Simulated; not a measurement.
**Run report: Si2H6, geometry relaxation**

Si2H6, computed with RKS PBE0-D4/def2-TZVP.

Figures and captions count atoms from 1; the log counts them from 0 in places.

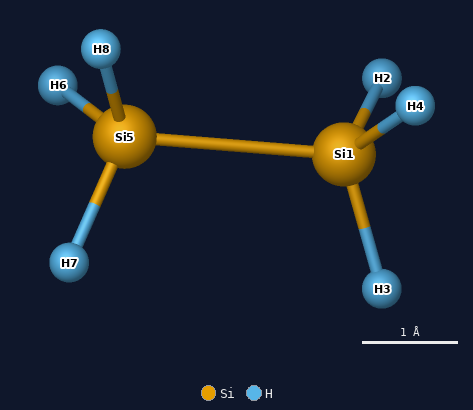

Figure 1. The starting structure (ball-and-stick view, seen at a tilt; atoms are numbered from 1 in the order of the input). Bond lengths as drawn: H–Si 1.49 Å and Si–Si 2.35 Å.

**The input**
```yaml
crystal:
  periodic: [false, false, false]
  atoms:
    - {symbol: Si, position_ang: [-0.096390, 1.173953, 1.480420]}
    - {symbol: H, position_ang: [1.361773, 1.406768, 1.299203]}
    - {symbol: H, position_ang: [-0.292333, -0.159593, 2.106757]}
    - {symbol: H, position_ang: [-0.616514, 2.206496, 2.419408]}
    - {symbol: Si, position_ang: [-1.219985, 1.326002, -0.573106]}
    - {symbol: H, position_ang: [-0.273990, 1.235377, -1.715857]}
    - {symbol: H, position_ang: [-2.228588, 0.240044, -0.701446]}
    - {symbol: H, position_ang: [-1.931702, 2.631011, -0.665335]}
basis:
  gaussian: {orbitals: def2-TZVP}
hamiltonian: {xc: pbe0, dispersion: d4}
relax: {f_tol: 0.005, max_steps: 200}
```

Launch command:
```bash
dft run in.yaml --threads 8 --pin off --events-out ev --progress --plain --max-ram 19148MiB
```

**Log**
```
Functional definition: PBE0
  name "PBE0"
  cite "Adamo & Barone, J. Chem. Phys. 110, 6158 (1999) doi:10.1063/1.478522"
  cite "Perdew, Burke & Ernzerhof, Phys. Rev. Lett. 77, 3865 (1996) doi:10.1103/PhysRevLett.77.3865"
  parent pbe
  parameter a = 0.25
  parameter kappa = 0.804
  parameter beta = 0.06672455060314922
  exchange = (1 - a)*pbe_x(kappa = kappa, mu = beta*pi^2/3) + a*exact_x
  correlation = pbe_c(beta = beta)
800 factors; their error is unknown
mean field evaluation 1: about -15845.7099 eV, gradient 1.1e1 eV
mean field evaluation 2: about -15846.0671 eV, gradient 4.6e0 eV
mean field evaluation 4: about -15846.1281 eV, gradient 1.9e-1 eV
mean field evaluation 8: about -15846.1936 eV, gradient 1.5e-2 eV
mean field -15846.19358343 eV, -582.3368732553 hartree, gradient 8.0e-5 eV, S^2 0.000000; 0 other end points of the search recorded, 0 dependent functions left out
the calculation of the forces begins
reference -15846.19361690 eV, -582.3368744851 hartree; 17, 17 occupied and 93, 93 virtual orbitals, 800 factors
relax step   1: F+E_penalty+E_count = -15846.30280725 eV  Δ(F+E_penalty+E_count) = +0.000e0 eV  max|allowed force component| = 8.264e-2 eV/Å  Δτ_max = 0.0000 Å  (20 SCF iters, accepted)
these checks for a lower state are left out or cut short: starts, cluster_reference, orbital_swaps, neighbouring_geometries, increment
800 factors; their error is unknown
mean field evaluation 16: about -15846.1950 eV, gradient 1.0e-1 eV
mean field -15846.19497249 eV, -582.3369243024 hartree, gradient 6.3e-5 eV, S^2 0.000000; 0 other end points of the search recorded, 0 dependent functions left out
the calculation of the forces begins
reference -15846.19500594 eV, -582.3369255314 hartree; 17, 17 occupied and 93, 93 virtual orbitals, 800 factors
relax step   2: F+E_penalty+E_count = -15846.30426351 eV  Δ(F+E_penalty+E_count) = -1.456e-3 eV  max|allowed force component| = 2.280e-2 eV/Å  Δτ_max = 0.0218 Å  (22 SCF iters, accepted)
these checks for a lower state are left out or cut short: starts, cluster_reference, orbital_swaps, neighbouring_geometries, increment
800 factors; their error is unknown
mean field -15846.20835931 eV, -582.3374162590 hartree, gradient 1.4e-5 eV, S^2 0.000000; 0 other end points of the search recorded, 0 dependent functions left out
the calculation of the forces begins
reference -15846.20839246 eV, -582.3374174771 hartree; 17, 17 occupied and 93, 93 virtual orbitals, 800 factors
relax step   3: F+E_penalty+E_count = -15846.31773442 eV  Δ(F+E_penalty+E_count) = -1.347e-2 eV  max|allowed force component| = 2.833e-2 eV/Å  Δτ_max = 0.1562 Å  (22 SCF iters, accepted)
these checks for a lower state are left out or cut short: starts, cluster_reference, orbital_swaps, neighbouring_geometries, increment
800 factors; their error is unknown
mean field -15846.21015497 eV, -582.3374822482 hartree, gradient 6.5e-5 eV, S^2 0.000000; 0 other end points of the search recorded, 0 dependent functions left out
the calculation of the forces begins
reference -15846.21018812 eV, -582.3374834664 hartree; 17, 17 occupied and 93, 93 virtual orbitals, 800 factors
relax step   4: F+E_penalty+E_count = -15846.31951194 eV  Δ(F+E_penalty+E_count) = -1.778e-3 eV  max|allowed force component| = 4.335e-2 eV/Å  Δτ_max = 0.0247 Å  (21 SCF iters, accepted)
these checks for a lower state are left out or cut short: starts, cluster_reference, orbital_swaps, neighbouring_geometries, increment
800 factors; their error is unknown
mean field evaluation 32: about -15846.1556 eV, gradient 1.1e-1 eV
mean field -15846.22124250 eV, -582.3378897075 hartree, gradient 8.5e-6 eV, S^2 0.000000; 0 other end points of the search recorded, 0 dependent functions left out
the calculation of the forces begins
reference -15846.22127580 eV, -582.3378909312 hartree; 17, 17 occupied and 93, 93 virtual orbitals, 800 factors
relax step   5: F+E_penalty+E_count = -15846.33064015 eV  Δ(F+E_penalty+E_count) = -1.113e-2 eV  max|allowed force component| = 3.316e-2 eV/Å  Δτ_max = 0.1327 Å  (22 SCF iters, accepted)
these checks for a lower state are left out or cut short: starts, cluster_reference, orbital_swaps, neighbouring_geometries, increment
800 factors; their error is unknown
mean field -15846.21444693 eV, -582.3376399748 hartree, gradient 2.2e-5 eV, S^2 0.000000; 0 other end points of the search recorded, 0 dependent functions left out
the calculation of the forces begins
reference -15846.21448047 eV, -582.3376412072 hartree; 17, 17 occupied and 93, 93 virtual orbitals, 800 factors
relax step   6: F+E_penalty+E_count = -15846.32386577 eV  Δ(F+E_penalty+E_count) = +6.774e-3 eV  max|allowed force component| = 2.906e-1 eV/Å  Δτ_max = 0.1987 Å  (23 SCF iters, rejected (line search))
these checks for a lower state are left out or cut short: starts, cluster_reference, orbital_swaps, neighbouring_geometries, increment
800 factors; their error is unknown
mean field -15846.22429396 eV, -582.3380018463 hartree, gradient 8.5e-5 eV, S^2 0.000000; 0 other end points of the search recorded, 0 dependent functions left out
the calculation of the forces begins
reference -15846.22432731 eV, -582.3380030719 hartree; 17, 17 occupied and 93, 93 virtual orbitals, 800 factors
relax step   7: F+E_penalty+E_count = -15846.33371220 eV  Δ(F+E_penalty+E_count) = -3.072e-3 eV  max|allowed force component| = 7.221e-2 eV/Å  Δτ_max = 0.0930 Å  (20 SCF iters, accepted)
these checks for a lower state are left out or cut short: starts, cluster_reference, orbital_swaps, neighbouring_geometries, increment
800 factors; their error is unknown
mean field -15846.22802440 eV, -582.3381389375 hartree, gradient 8.4e-5 eV, S^2 0.000000; 0 other end points of the search recorded, 0 dependent functions left out
the calculation of the forces begins
reference -15846.22805788 eV, -582.3381401679 hartree; 17, 17 occupied and 93, 93 virtual orbitals, 800 factors
relax step   8: F+E_penalty+E_count = -15846.33749650 eV  Δ(F+E_penalty+E_count) = -3.784e-3 eV  max|allowed force component| = 1.022e-1 eV/Å  Δτ_max = 0.0882 Å  (20 SCF iters, accepted)
these checks for a lower state are left out or cut short: starts, cluster_reference, orbital_swaps, neighbouring_geometries, increment
800 factors; their error is unknown
mean field -15846.22954563 eV, -582.3381948417 hartree, gradient 6.0e-5 eV, S^2 0.000000; 0 other end points of the search recorded, 0 dependent functions left out
the calculation of the forces begins
reference -15846.22957909 eV, -582.3381960714 hartree; 17, 17 occupied and 93, 93 virtual orbitals, 800 factors
relax step   9: F+E_penalty+E_count = -15846.33891343 eV  Δ(F+E_penalty+E_count) = -1.417e-3 eV  max|allowed force component| = 6.054e-2 eV/Å  Δτ_max = 0.0141 Å  (22 SCF iters, accepted)
these checks for a lower state are left out or cut short: starts, cluster_reference, orbital_swaps, neighbouring_geometries, increment
800 factors; their error is unknown
mean field evaluation 64: about -15846.2304 eV, gradient 6.1e-5 eV
mean field -15846.23037974 eV, -582.3382254947 hartree, gradient 6.1e-5 eV, S^2 0.000000; 0 other end points of the search recorded, 0 dependent functions left out
the calculation of the forces begins
reference -15846.23041320 eV, -582.3382267244 hartree; 17, 17 occupied and 93, 93 virtual orbitals, 800 factors
relax step  10: F+E_penalty+E_count = -15846.33982423 eV  Δ(F+E_penalty+E_count) = -9.108e-4 eV  max|allowed force component| = 2.318e-3 eV/Å  Δτ_max = 0.0243 Å  (20 SCF iters, accepted)
these checks for a lower state are left out or cut short: starts, cluster_reference, orbital_swaps, neighbouring_geometries, increment
800 factors; their error is unknown
mean field -15846.23060072 eV, -582.3382336155 hartree, gradient 6.3e-5 eV, S^2 0.000000; 0 other end points of the search recorded, 0 dependent functions left out
the calculation of the forces begins
reference -15846.23063419 eV, -582.3382348454 hartree; 17, 17 occupied and 93, 93 virtual orbitals, 800 factors
relax step  11: F+E_penalty+E_count = -15846.34004951 eV  Δ(F+E_penalty+E_count) = -2.253e-4 eV  max|allowed force component| = 4.234e-3 eV/Å  Δτ_max = 0.0270 Å  (21 SCF iters, accepted)
these checks for a lower state are left out or cut short: starts, cluster_reference, orbital_swaps, neighbouring_geometries, increment
800 factors; their error is unknown
mean field -15846.23060983 eV, -582.3382339504 hartree, gradient 5.9e-5 eV, S^2 0.000000; 0 other end points of the search recorded, 0 dependent functions left out
the calculation of the forces begins
reference -15846.23064330 eV, -582.3382351804 hartree; 17, 17 occupied and 93, 93 virtual orbitals, 800 factors
relax step  12: F+E_penalty+E_count = -15846.34006148 eV  Δ(F+E_penalty+E_count) = -1.197e-5 eV  max|allowed force component| = 1.409e-3 eV/Å  Δτ_max = 0.0075 Å  (22 SCF iters, accepted)
```

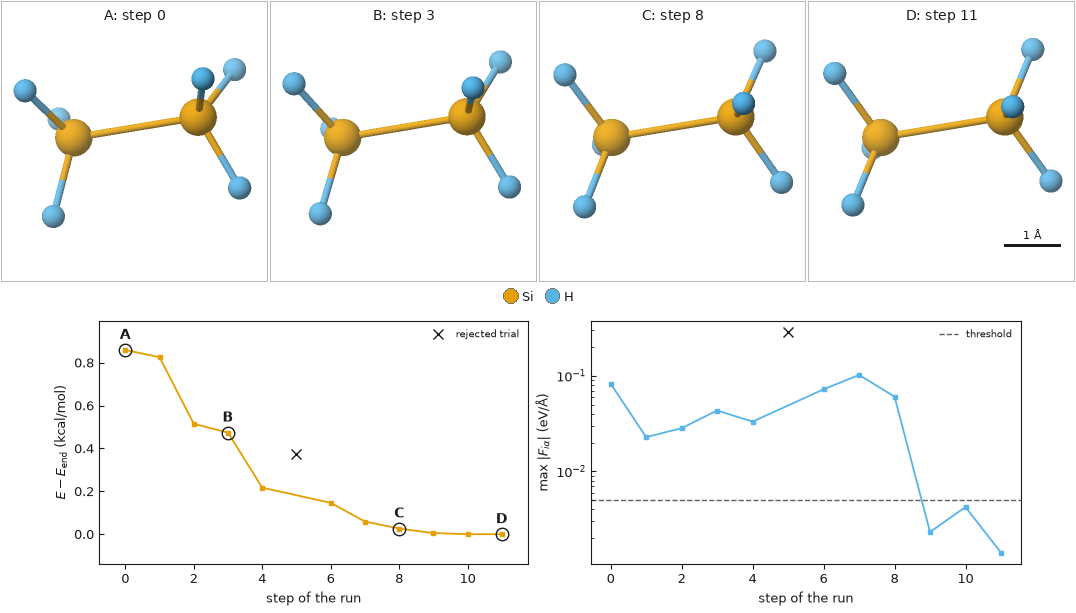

Figure 2. Frames of the relaxation (ball-and-stick view, seen at a tilt) above the curves, on which the letters mark them (the first geometry is step 0 here and step 1 in the log).

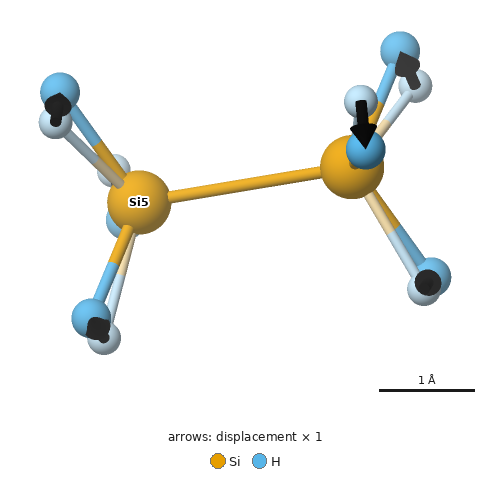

Figure 3. Start (faint) and end (solid) with the displacements as black arrows, at true length (ball-and-stick view, seen at a tilt). The two geometries are laid on each other by the best rigid fit. Over 11 geometry steps the energy falls by 0.86 kcal/mol. The largest force component goes from 0.083 to 0.0014 eV/Å. The line search rejected the trial step at point 5 (counted from 0) and went back. The largest moves after the best rigid fit, 0.54 Å, are those of H3, H4, H6 and H8. Largest moves by element: H 0.54 Å, Si 0.01 Å. Distances before and after: Si1–Si5 2.346 → 2.338 Å. (Atoms are counted from 1 in the order of the input.)

```
800 factors; their error is unknown
mean field -15846.23060983 eV, -582.3382339504 hartree, gradient 5.9e-5 eV, S^2 0.000000; 1 other end points of the search recorded, 0 dependent functions left out
the calculation of the forces begins
reference -15846.23064330 eV, -582.3382351804 hartree; 17, 17 occupied and 93, 93 virtual orbitals, 800 factors
Total energy: -15846.34009495 eV, -582.3422574544 hartree
Atom 0 at    -0.099924     1.183341     1.478691 Å, force     0.001158     0.000936     0.000269 eV/Å
Atom 1 at     1.202980     1.897406     1.403302 Å, force    -0.000666    -0.000473     0.000290 eV/Å
Atom 2 at     0.157177    -0.240784     1.823236 Å, force    -0.000007    -0.000099     0.000407 eV/Å
Atom 3 at    -0.915965     1.795262     2.561584 Å, force     0.000191    -0.000335    -0.000172 eV/Å
Atom 4 at    -1.224559     1.331748    -0.566174 Å, force    -0.001409    -0.000296     0.000152 eV/Å
Atom 5 at    -0.408445     0.719399    -1.648732 Å, force    -0.000072     0.000191    -0.000398 eV/Å
Atom 6 at    -2.527551     0.617856    -0.490689 Å, force     0.000677     0.000484    -0.000373 eV/Å
Atom 7 at    -1.481442     2.755830    -0.911175 Å, force     0.000128    -0.000407    -0.000174 eV/Å
Dipole moment:    -0.000026     0.000026    -0.000015 e Å
```

**Trajectory as extended XYZ (Å, eV, eV/Å), 12 frames, from step=1 to step=12**
```
8
Properties=species:S:1:pos:R:3:forces:R:3 step=1 energy=-15846.30281
Si   -0.0964    1.1740    1.4804    0.0206   0.0705   0.0644
H     1.3618    1.4068    1.2992   -0.0043  -0.0068  -0.0060
H    -0.2923   -0.1596    2.1068    0.0089  -0.0309  -0.0259
H    -0.6165    2.2065    2.4194   -0.0026  -0.0256  -0.0196
Si   -1.2200    1.3260   -0.5731   -0.0826   0.0475  -0.0236
H    -0.2740    1.2354   -1.7159    0.0259  -0.0332   0.0031
H    -2.2286    0.2400   -0.7014    0.0086  -0.0043   0.0034
H    -1.9317    2.6310   -0.6653    0.0255  -0.0170   0.0043
8
Properties=species:S:1:pos:R:3:forces:R:3 step=2 energy=-15846.30426
Si   -0.0953    1.1805    1.4813   -0.0193   0.0080   0.0073
H     1.3623    1.4133    1.2978   -0.0065   0.0114  -0.0024
H    -0.2870   -0.1644    2.0863    0.0125  -0.0049   0.0010
H    -0.6233    2.2044    2.4235    0.0062  -0.0228   0.0069
Si   -1.2260    1.3285   -0.5710    0.0047   0.0211   0.0040
H    -0.2678    1.2188   -1.7031   -0.0047  -0.0108  -0.0067
H    -2.2335    0.2415   -0.6969   -0.0042   0.0085   0.0093
H    -1.9272    2.6376   -0.6678    0.0113  -0.0106  -0.0192
8
Properties=species:S:1:pos:R:3:forces:R:3 step=3 energy=-15846.31773
Si   -0.0996    1.1823    1.4803    0.0152  -0.0021   0.0283
H     1.3293    1.5621    1.3163   -0.0063   0.0141   0.0037
H    -0.1624   -0.2077    2.0066    0.0136  -0.0007  -0.0082
H    -0.7201    2.0947    2.4781   -0.0075  -0.0136   0.0043
Si   -1.2244    1.3320   -0.5681   -0.0153   0.0023  -0.0282
H    -0.2894    1.0665   -1.6943   -0.0054  -0.0147   0.0026
H    -2.3298    0.3381   -0.6265   -0.0077   0.0126   0.0060
H    -1.8013    2.6921   -0.7424    0.0136   0.0021  -0.0084
8
Properties=species:S:1:pos:R:3:forces:R:3 step=4 energy=-15846.31951
Si   -0.0995    1.1858    1.4822   -0.0138  -0.0433  -0.0061
H     1.3253    1.5805    1.3187   -0.0065   0.0230   0.0072
H    -0.1453   -0.2138    1.9900    0.0122   0.0348  -0.0076
H    -0.7316    2.0806    2.4887    0.0000  -0.0182   0.0052
Si   -1.2277    1.3343   -0.5680    0.0429  -0.0112  -0.0127
H    -0.2905    1.0425   -1.6885   -0.0322   0.0018   0.0207
H    -2.3418    0.3499   -0.6179   -0.0149   0.0189   0.0072
H    -1.7867    2.7003   -0.7551    0.0123  -0.0058  -0.0140
8
Properties=species:S:1:pos:R:3:forces:R:3 step=5 energy=-15846.33064
Si   -0.1031    1.1800    1.4817    0.0320   0.0253  -0.0214
H     1.2818    1.7039    1.3410    0.0080   0.0098   0.0193
H    -0.0322   -0.2340    1.9368    0.0046  -0.0086  -0.0144
H    -0.8080    1.9779    2.5200   -0.0163  -0.0070   0.0019
Si   -1.2209    1.3341   -0.5695   -0.0332  -0.0233   0.0219
H    -0.3297    0.9222   -1.6864    0.0079  -0.0146   0.0065
H    -2.4137    0.4457   -0.5610   -0.0174   0.0078  -0.0127
H    -1.6720    2.7302   -0.8126    0.0144   0.0106  -0.0011
8
Properties=species:S:1:pos:R:3:forces:R:3 step=6 energy=-15846.32387 accepted=F
Si   -0.0980    1.1806    1.4768    0.1396   0.0321   0.2275
H     1.2297    1.8883    1.3934   -0.2882  -0.1653   0.0262
H     0.1374   -0.2590    1.8384   -0.0297   0.2654  -0.0490
H    -0.9205    1.8276    2.5578    0.1722  -0.1390  -0.1939
Si   -1.2231    1.3282   -0.5664   -0.1703   0.0260  -0.2071
H    -0.3869    0.7345   -1.6650   -0.1667   0.1076   0.1839
H    -2.5342    0.5891   -0.4947    0.2906   0.1588  -0.0277
H    -1.5020    2.7707   -0.8904    0.0525  -0.2856   0.0401
8
Properties=species:S:1:pos:R:3:forces:R:3 step=7 energy=-15846.33371
Si   -0.0900    1.1899    1.4745   -0.0722  -0.0472   0.0367
H     1.2717    1.7842    1.3815   -0.0405   0.0055  -0.0418
H     0.0391   -0.2358    1.8771    0.0288  -0.0101   0.0177
H    -0.8535    1.9106    2.5279    0.0082   0.0012   0.0218
Si   -1.2345    1.3253   -0.5619    0.0705   0.0508  -0.0352
H    -0.3552    0.8376   -1.6575   -0.0149  -0.0166  -0.0290
H    -2.4786    0.5079   -0.5497    0.0313   0.0112   0.0478
H    -1.5967    2.7403   -0.8418   -0.0112   0.0052  -0.0180
8
Properties=species:S:1:pos:R:3:forces:R:3 step=8 energy=-15846.33750
Si   -0.0982    1.1872    1.4777    0.0103  -0.0274   0.0793
H     1.2326    1.8579    1.3861   -0.0956  -0.0396   0.0121
H     0.1096   -0.2465    1.8392    0.0026   0.0956  -0.0118
H    -0.8981    1.8401    2.5565    0.0685  -0.0414  -0.0644
Si   -1.2283    1.3317   -0.5640   -0.0058   0.0206  -0.0798
H    -0.3797    0.7608   -1.6517   -0.0705   0.0326   0.0576
H    -2.5113    0.5701   -0.5049    0.0839   0.0617  -0.0050
H    -1.5244    2.7588   -0.8888    0.0066  -0.1022   0.0121
8
Properties=species:S:1:pos:R:3:forces:R:3 step=9 energy=-15846.33891
Si   -0.0999    1.1839    1.4791    0.0262  -0.0105   0.0579
H     1.2308    1.8482    1.3899   -0.0410  -0.0127  -0.0056
H     0.1084   -0.2439    1.8530   -0.0084   0.0471  -0.0200
H    -0.8881    1.8461    2.5568    0.0173  -0.0239  -0.0404
Si   -1.2251    1.3322   -0.5661   -0.0240   0.0055  -0.0605
H    -0.3847    0.7700   -1.6612   -0.0245   0.0157   0.0429
H    -2.5040    0.5696   -0.5126    0.0358   0.0222   0.0094
H    -1.5351    2.7538   -0.8887    0.0185  -0.0435   0.0163
8
Properties=species:S:1:pos:R:3:forces:R:3 step=10 energy=-15846.33982
Si   -0.0999    1.1834    1.4788    0.0001   0.0000   0.0001
H     1.2180    1.8681    1.3934   -0.0013   0.0020   0.0003
H     0.1271   -0.2418    1.8398    0.0019   0.0001  -0.0012
H    -0.9005    1.8253    2.5558   -0.0013  -0.0020  -0.0001
Si   -1.2247    1.3318   -0.5662   -0.0001  -0.0001  -0.0001
H    -0.3940    0.7500   -1.6546   -0.0008  -0.0020   0.0005
H    -2.5121    0.5892   -0.5017   -0.0009   0.0019   0.0011
H    -1.5117    2.7539   -0.8952    0.0023   0.0001  -0.0006
8
Properties=species:S:1:pos:R:3:forces:R:3 step=11 energy=-15846.34005
Si   -0.0998    1.1833    1.4786    0.0029   0.0017   0.0042
H     1.2065    1.8913    1.4014   -0.0035  -0.0012  -0.0004
H     0.1509   -0.2410    1.8273    0.0005  -0.0003  -0.0007
H    -0.9129    1.8017    2.5601    0.0005  -0.0007  -0.0010
Si   -1.2246    1.3315   -0.5661   -0.0042   0.0007  -0.0035
H    -0.4056    0.7261   -1.6504    0.0002  -0.0009   0.0002
H    -2.5246    0.6117   -0.4933    0.0031   0.0019   0.0008
H    -1.4878    2.7554   -0.9075    0.0006  -0.0011   0.0004
8
Properties=species:S:1:pos:R:3:forces:R:3 step=12 energy=-15846.34006
Si   -0.0999    1.1833    1.4787    0.0012   0.0009   0.0003
H     1.2030    1.8974    1.4033   -0.0007  -0.0005   0.0003
H     0.1572   -0.2408    1.8232    0.0000  -0.0001   0.0004
H    -0.9160    1.7953    2.5616    0.0002  -0.0003  -0.0002
Si   -1.2246    1.3317   -0.5662   -0.0014  -0.0003   0.0002
H    -0.4084    0.7194   -1.6487   -0.0001   0.0002  -0.0004
H    -2.5276    0.6179   -0.4907    0.0007   0.0005  -0.0004
H    -1.4814    2.7558   -0.9112    0.0001  -0.0004  -0.0002
```

**Key numbers**

| quantity | value |
| --- | --- |
| outcome | converged |
| total energy | −15846.3401 eV |
| mean-field energy | −15846.2306 eV |
| dispersion energy | −0.1095 eV |
| SCF solution under orbital rotations | stable |
| largest force (length of the vector) at the end | 0.002 eV/Å |
| dipole moment | 0.00 D |
| hardware | 8 threads of Intel Xeon, 31 GiB of memory available, shared host |
| wall time | 4.3 s (CPU time 25 s) |
| peak memory | 0.64 GiB |
